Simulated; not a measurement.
# In3GaAs4: single-point calculation

The run: single-point calculation of In3GaAs4 (8 atoms in the cell). Method and program: DFT PBE, scalar-relativistic, plane waves, PAW, no spin polarisation.

The structure was made by a generator, so it may or may not be a known phase. Figures and captions count atoms from 1; the log counts them from 0 in places.

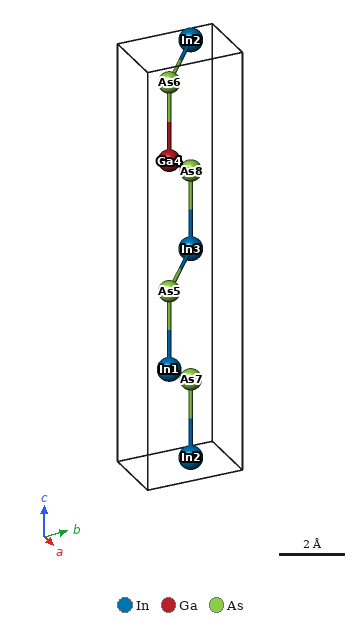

Fig. 1: The structure (ball-and-stick view of the cell of the calculation, seen slightly off an axis; atoms are numbered from 1 in the order of the input). Near neighbours in the crystal (not all of them lie inside the picture): In has 4 As at 2.49 to 2.50 Å; Ga has 4 As at 2.49 to 2.50 Å; As has 4 In at 2.49 to 2.50 Å; As has 1 Ga at 2.50 Å and 3 In at 2.49 Å; As has 3 Ga at 2.49 Å and 1 In at 2.50 Å.

### Input
```yaml
crystal:
  lattice:
    - [4.05976228, 0.0, 0.0]
    - [-2.02988114, 3.51585727, 0.0]
    - [0.0, 0.0, 13.35008854]
  atoms:
    - { symbol: In, position: [0.66666667, 0.33333333, 0.25029406] }
    - { symbol: In, position: [0.33333333, 0.66666667, 0.00029406] }
    - { symbol: In, position: [0.33333333, 0.66666667, 0.50029406] }
    - { symbol: Ga, position: [0.66666667, 0.33333333, 0.75029406] }
    - { symbol: As, position: [0.66666667, 0.33333333, 0.43745592] }
    - { symbol: As, position: [0.66666667, 0.33333333, 0.93745592] }
    - { symbol: As, position: [0.33333333, 0.66666667, 0.18745592] }
    - { symbol: As, position: [0.33333333, 0.66666667, 0.68745592] }
basis:
  ecutwfc: 420
kpoints:
  mp_grid: { grid: [6, 6, 2] }
hamiltonian:
  xc: pbe
scf:
  occupations: { method: gaussian, width: 0.1 }
  lower_state_search: "off"
output:
  forces: true
  stress: true
  eigenvalues: true
```

Machine: 1 thread of Arm Neoverse V1, 24 GiB of memory available, shared host.

Run as:
```bash
dft run input.yaml --threads 1 --pin off --max-ram 2560MiB --backend cpu --events-out ev --progress --plain --runs-dir out
```

### The program's output
```
Engine: dft, aarch64-unknown-linux-gnu
Pseudopotentials: kind: paw
Pseudopotential: In, paw, valence charge 13, recommended cutoff 420 eV (normal), In.paw
Pseudopotential: Ga, paw, valence charge 13, recommended cutoff 420 eV (normal), Ga.paw
Pseudopotential: As, paw, valence charge 15, recommended cutoff 420 eV (normal), As.paw
Functional definition: PBE
  parameter kappa = 0.804
  parameter beta = 0.06672455060314922
  exchange = pbe_x(kappa = kappa, mu = beta*pi^2/3)
  correlation = pbe_c(beta = beta)
Crystal: 8 atoms, lattice volume = 190.553 Å³
Basis set: ecut = 420 eV, 3693 PW (Γ), exchange–correlation on 60×60×180 points (8 copies of the dense FFT grid, shifted against one another)
Bands: 68, of which v1, the nominal top of the filled ones, is band 56 counted from 1 (55 counted from 0)
Symmetry: 6 space group operations
Space group: P3m1 (ITA 156), of the structure as read, at distance tolerance 5.8e-5 Å
k-points: 14 of 72 (time reversal used)
Non-local potential: In, projectors of the file, l = 0: 2, l = 1: 2, l = 2: 2, l = 3: 2
Non-local potential: Ga, projectors of the file, l = 0: 2, l = 1: 2, l = 2: 3, l = 3: 1
Non-local potential: As, projectors of the file, l = 0: 2, l = 1: 2, l = 2: 3, l = 3: 1
PAW form: soft (Blöchl's): semilocal exchange-correlation on the pseudo side does not see the compensation charge
PAW one-centre angular grid: In, 590 points (default); XC on 64 Gauss nodes
PAW one-centre angular grid: Ga, 590 points (default); XC on 64 Gauss nodes
PAW one-centre angular grid: As, 590 points (default); XC on 64 Gauss nodes
Initial density: superposition of atomic densities (neutral atoms: chi_scale 0, normalization atom), corrected by the library's trained network
Initial wavefunctions: pseudopotential atomic-orbital guess
Functional: x = pbe(κ = 0.804, μ = 0.2195149727645171), c = pbe(β = 0.06672455060314922)
SCF iter   1: F=—  HF=-40001.612715 eV  |F-HF|=—  |Δ(HF+E_count)|=         —  Δρ=1.51e-3  dr2=1.42e-2  ethr=1.77e-3  ⟨swp⟩=6.3  Hψ=3836  notcnv=0  defer=3
preconditioner: auto → Resta (q_TF=auto, 2.497 Å⁻¹)  ε∞=3.4  [insulator: Δε(μ)=0.347 eV  Ē_g=14.598 eV  σ=0.100 eV  W_gap=0.99  n_scr=52 (ndim 8)  ℏωp=22.8 eV  f_vac=0.068  D(μ)=0.02/eV (n_scr^D=0)  ε∞_Penn≈3.4]
SCF iter   2: F=—  HF=-40001.608707 eV  |F-HF|=—  |Δ(HF+E_count)|=   4.01e-3  Δρ=6.68e-4  dr2=1.55e-3  ethr=1.27e-5  ⟨swp⟩=2.0  Hψ=1193  notcnv=0  defer=7
SCF iter   3: F=—  HF=-40001.608481 eV  |F-HF|=—  |Δ(HF+E_count)|=   2.26e-4  Δρ=2.47e-4  dr2=2.40e-4  ethr=1.39e-6  ⟨swp⟩=2.0  Hψ=1085  notcnv=0
automatic band count: iteration 3 solves 65 bands in place of 68: the levels show a gap, and the empty bands left out lie too high to hold charge; the band table lists the bands solved (type scf.n_extra_bands for more)
SCF iter   4: F=—  HF=-40001.608483 eV  |F-HF|=—  |Δ(HF+E_count)|=   2.47e-6  Δρ=1.00e-4  dr2=2.93e-5  ethr=2.14e-7  ⟨swp⟩=2.0  Hψ=1541  notcnv=0
SCF iter   5: F=—  HF=-40001.608518 eV  |F-HF|=—  |Δ(HF+E_count)|=   3.49e-5  Δρ=3.75e-5  dr2=3.48e-6  ethr=2.62e-8  ⟨swp⟩=2.0  Hψ=1569  notcnv=0
SCF iter   6: F=—  HF=-40001.608522 eV  |F-HF|=—  |Δ(HF+E_count)|=   3.57e-6  Δρ=1.35e-5  dr2=3.88e-7  ethr=3.11e-9  ⟨swp⟩=2.0  Hψ=1360  notcnv=0
SCF iter   7: F=-40001.608522 eV  HF=-40001.608522 eV  |F-HF|=2.55e-8  |Δ(HF+E_count)|=   8.50e-8  Δρ=6.10e-6  dr2=6.59e-8  ethr=8.93e-11  ⟨swp⟩=8.7  Hψ=3927  notcnv=0
SCF 1 converged in 7 iterations: F = -40001.608522 eV  dr2 = 6.59e-8
  greatest PAW one-centre occupation: 0.999 electrons in one spin orbital (limit 2), on the As atom at site 6 (counted from 0), in its partial waves of l = 2
```

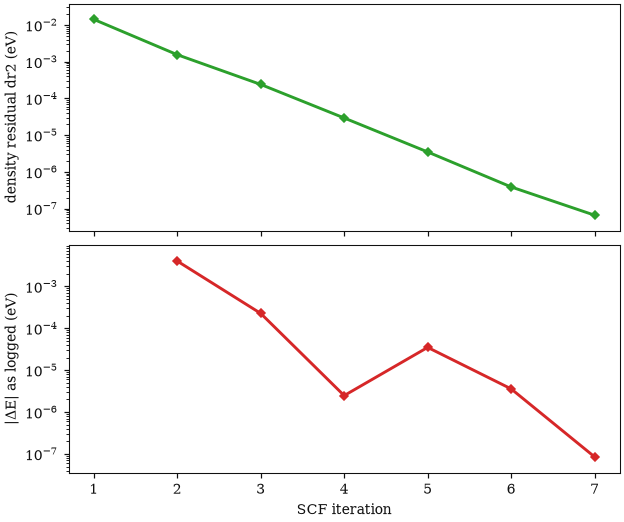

Fig. 2: Convergence of the self-consistent field: density residual dr2 and size of the energy change against the SCF iteration. The residual falls at every step.

```
SCF converged after 7 iterations
Free energy (F): -40001.608522 eV
Harris-Foulkes:  -40001.608522 eV  (|F-HF|=2.55e-8)
Internal energy: -40001.608380 eV  (E = F + TS)
E sigma→0 (E₀):  -40001.608451 eV
Entropy (-TS):   -0.000142 eV (-0.018 meV/atom)
Fermi energy:    9.646169 eV
--- Per-component energies (eV) ---
  E_band       = -1111.554042
  E_kinetic    = 1274.843000
  E_local      = -13237.224179  (includes V_loc(G=0)·N_el)
  E_nonlocal   = -1154.663330
  E_hartree    = 6542.629275
  E_xc         = -1038.502011
  E_vxc        = -682.129376  (∫ρ·V_xc dr)
  E_paw        = -21797.409602  (= ΣΔE_a)
  E_vpaw       = -397.635765  (= ΣTr[D̂ρ^β])
  E_aug_tail   = -0.000005  (compensation charges beyond the density's cutoff)
  E_ewald      = -10591.281527
  E_smearing   = -0.000142  (= −TS)
  E_closure    = 0.000000  (closes the sum)
  Σ components = -40001.608522   (vs F -40001.608522, Δ=0.00e0)
--- Forces (eV/Å), atoms counted from 1 ---
  atom   1  In     0.00000000    -0.00000000     0.06418929
  atom   2  In     0.00000000     0.00000000    -0.08845004
  atom   3  In     0.00000000     0.00000000     0.06183324
  atom   4  Ga     0.00000000    -0.00000000     0.15124158
  atom   5  As    -0.00000000    -0.00000000    -0.05397115
  atom   6  As    -0.00000000    -0.00000000    -1.47545189
  atom   7  As    -0.00000000     0.00000000    -0.06675060
  atom   8  As     0.00000000     0.00000000     1.40736987
  max |Σ_I F_I| component: 1.03e-5 eV/Å
--- Stress (GPa, compression-positive) ---
       13.082324       0.000000       0.000000
        0.000000      13.082324      -0.000000
        0.000000      -0.000000      12.946613
  P = ⅓ Tr σ = 13.0371 GPa (130.371 kbar)
--- Band table (eV; the first three rows and the last of 14) ---
  k-point 0: bands = ["-25.8470", "-25.8402", "-25.8402", "-25.8328", "-25.8328", "-25.7820", "-25.7814", "-25.7778", "-25.7778", "-25.7764", "-25.7764", "-25.7650", "-25.7650", "-25.7636", "-25.7636", "-25.7216", "-25.7199", "-25.7199", "-25.7070", "-25.7070", "-5.5688", "-5.5188", "-5.4913", "-5.4913", "-5.4599", "-5.4347", "-5.4347", "-5.3709", "-5.3482", "-5.3482", "-5.3315", "-5.3315", "-5.2752", "-5.2752", "-5.1736", "-5.1736", "-5.1547", "-5.1547", "-5.1028", "-5.1028", "-3.4352", "-2.7258", "-2.5970", "-1.5197", "2.8299", "5.2878", "5.3750", "8.1712", "8.1712", "8.6716", "8.6716", "8.8091", "8.8091", "9.3009", "9.4715", "9.4715", "9.8026", "10.4158", "10.9340", "11.2052", "13.0921", "13.0921", "13.4791", "13.7947", "13.7947"]
  k-point 1: bands = ["-25.8470", "-25.8402", "-25.8402", "-25.8328", "-25.8328", "-25.7820", "-25.7814", "-25.7778", "-25.7778", "-25.7765", "-25.7765", "-25.7650", "-25.7650", "-25.7636", "-25.7636", "-25.7216", "-25.7199", "-25.7199", "-25.7070", "-25.7070", "-5.5557", "-5.5429", "-5.4913", "-5.4913", "-5.4414", "-5.4347", "-5.4347", "-5.3788", "-5.3481", "-5.3481", "-5.3316", "-5.3316", "-5.2752", "-5.2752", "-5.1737", "-5.1737", "-5.1547", "-5.1547", "-5.1028", "-5.1028", "-3.3124", "-3.1344", "-1.9520", "-1.9156", "3.5612", "3.6257", "7.3954", "7.4860", "8.2822", "8.2822", "8.3709", "8.3709", "9.1738", "9.1738", "9.2913", "9.2913", "10.2432", "10.6841", "11.2023", "11.3819", "13.1857", "13.1857", "13.3441", "13.4806", "13.4806"]
  k-point 2: bands = ["-25.8469", "-25.8403", "-25.8401", "-25.8328", "-25.8327", "-25.7819", "-25.7813", "-25.7779", "-25.7777", "-25.7766", "-25.7764", "-25.7650", "-25.7649", "-25.7637", "-25.7635", "-25.7215", "-25.7200", "-25.7198", "-25.7071", "-25.7069", "-5.5853", "-5.5361", "-5.5146", "-5.4855", "-5.4772", "-5.4368", "-5.4339", "-5.3726", "-5.3666", "-5.3301", "-5.3159", "-5.3108", "-5.2710", "-5.2551", "-5.1825", "-5.1724", "-5.1659", "-5.1526", "-5.1146", "-5.1008", "-3.1134", "-2.4425", "-2.3316", "-1.3054", "2.9850", "5.0342", "5.1810", "6.4407", "7.2488", "7.4057", "7.4639", "7.6654", "8.2249", "8.3361", "8.9080", "9.1078", "11.1839", "11.6126", "11.9144", "12.1169", "13.0804", "13.4755", "13.5860", "13.6550", "13.8590"]
  k-point 13: bands = ["-25.8464", "-25.8403", "-25.8400", "-25.8325", "-25.8325", "-25.7815", "-25.7810", "-25.7779", "-25.7779", "-25.7766", "-25.7765", "-25.7648", "-25.7646", "-25.7634", "-25.7632", "-25.7211", "-25.7201", "-25.7199", "-25.7068", "-25.7065", "-5.6233", "-5.6121", "-5.5825", "-5.5664", "-5.4745", "-5.4387", "-5.4363", "-5.4114", "-5.3141", "-5.3051", "-5.2663", "-5.2651", "-5.2237", "-5.2167", "-5.1773", "-5.1769", "-5.1685", "-5.1605", "-5.1217", "-5.1103", "-1.0566", "-0.9574", "-0.9552", "-0.8828", "2.9364", "3.2062", "3.2134", "3.2808", "4.9325", "5.0829", "6.2178", "6.2561", "6.9046", "6.9672", "6.9689", "6.9965", "12.3239", "12.3514", "12.3952", "12.9442", "12.9729", "13.0505", "15.2108", "15.4413", "15.5008"]
```

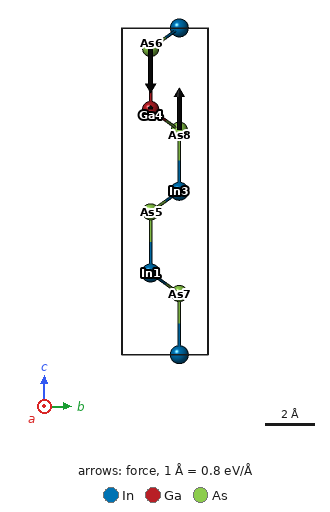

Fig. 3: Forces on the atoms as black arrows (ball-and-stick view of the cell of the calculation, along the a axis; atoms are numbered from 1 in the order of the input); the smallest are left out. The largest act on As6 (1.48 eV/Å); As8 (1.41 eV/Å). The geometry is not a stationary point of this energy.

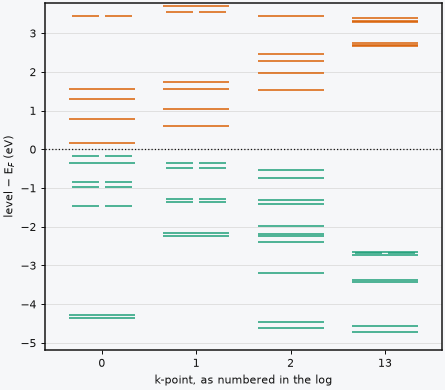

Fig. 4: Kohn–Sham levels near the Fermi level (dotted) at the few k-points that the log prints; levels within 0.02 eV of each other stand side by side. Among these points the highest filled and lowest empty levels are 0.33 eV apart, which is the gap on the mesh.

### Summary

- outcome: converged
- space group (tolerance 0.01 Å): P3m1 (156)
- electrons treated: 112
- free energy: −40001.6085 eV
- Fermi energy: 9.646 eV
- gap on the k-point mesh: 0.33 eV
- pressure: 13.04 GPa
- largest force (length of the vector): 1.475 eV/Å
- wall time: 15 s
- peak memory: 0.47 GiB

### Notes

The cell is under a pressure of 13.0 GPa at this level, so it is not at its equilibrium volume.
